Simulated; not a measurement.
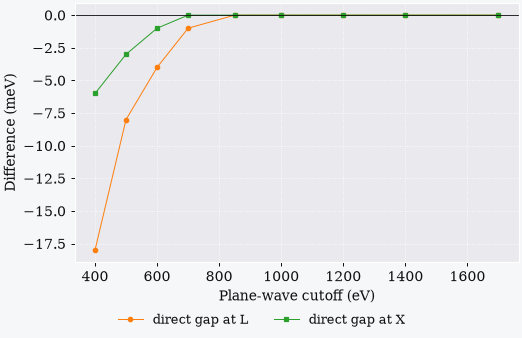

Gaps of rocksalt CsH, space group Fm-3m (No. 225), 2 atoms in the primitive cell (cubic a = 6.376 Å) as the plane-wave cutoff is raised, all else fixed. The plot shows differences from the last run. Method: PBEsol, PseudoDojo standard (PBEsol files), no spin polarisation, no spin-orbit coupling, 6×6×6 k mesh, Fermi-Dirac smearing of 0.1 eV.

Which plane-wave cutoff is enough for 10 meV?

The direct gap at L starts −18 meV from the last run and stays within 10 meV of it from 500 eV on. The direct gap at X stays within 10 meV of the last run throughout.

| plane-wave cutoff | direct gap at L (eV) | direct gap at X (eV) |
| --- | --- | --- |
| 400 eV | 2.131 | 4.230 |
| 500 eV | 2.141 | 4.233 |
| 600 eV | 2.145 | 4.235 |
| 700 eV | 2.148 | 4.236 |
| 850 eV | 2.149 | 4.236 |
| 1000 eV | 2.149 | 4.236 |
| 1200 eV | 2.149 | 4.236 |
| 1400 eV | 2.149 | 4.236 |
| 1700 eV | 2.149 | 4.236 |

Spin-orbit coupling is left out, which matters for Cs. LDA, GGA and most meta-GGA functionals understate gaps.

Run times: 9 timed runs behind this took 1.9 to 7.4 s of wall time each (median 3.3 s), on one thread of Intel Xeon at 2.3 GHz. Launch command: `dft run input.yaml --threads 1 --pin off --max-ram 3584MiB --backend cpu --events-out ev --progress --plain --runs-dir out`. The hosts were shared, and the program was a development build.
